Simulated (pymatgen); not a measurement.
# Site occupancy in a powder pattern: Se for Te in Pr₂TeO₂

Pr₂TeO₂, tetragonal, space group I4/mmm (No. 139), with a = 4.056 Å and c = 12.858 Å. Kinematic patterns for neutrons of 2.0775 Å, with 50 % of the Te atoms replaced at random by Se. Each pattern is scaled to its strongest line.

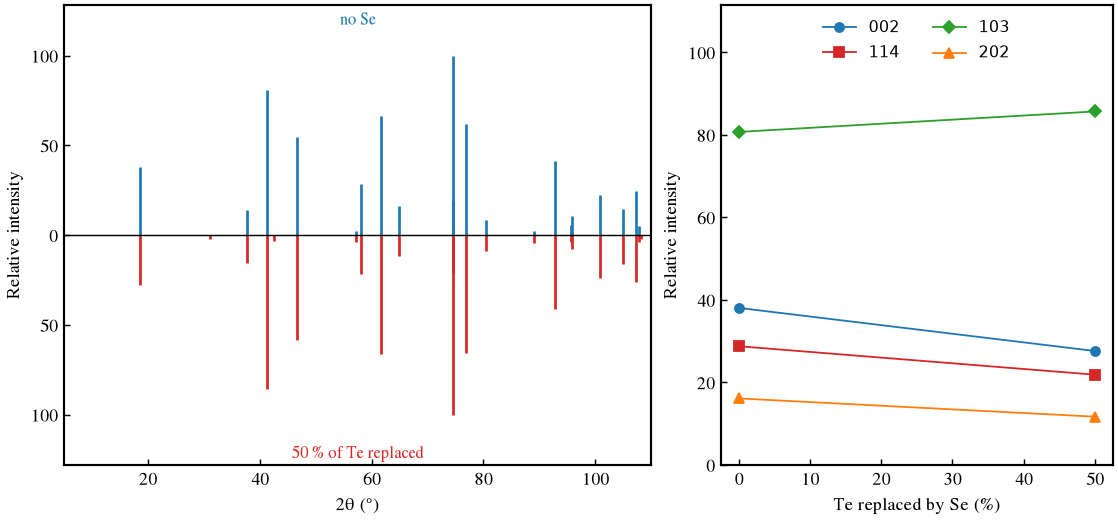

(002) at 18.60° changes most, from 38 % of the strongest line to 28 %. The cell was kept fixed, so the lines stay where they are; in a real solid solution the lattice constants would change too and shift them.

Values given without a source come from calculations.

What the underlying runs cost (pymatgen, neutron powder pattern, Pr2TeO2): 2 runs, 2 to 2.1 s each, on 1 thread of Arm Neoverse N1, shared host.
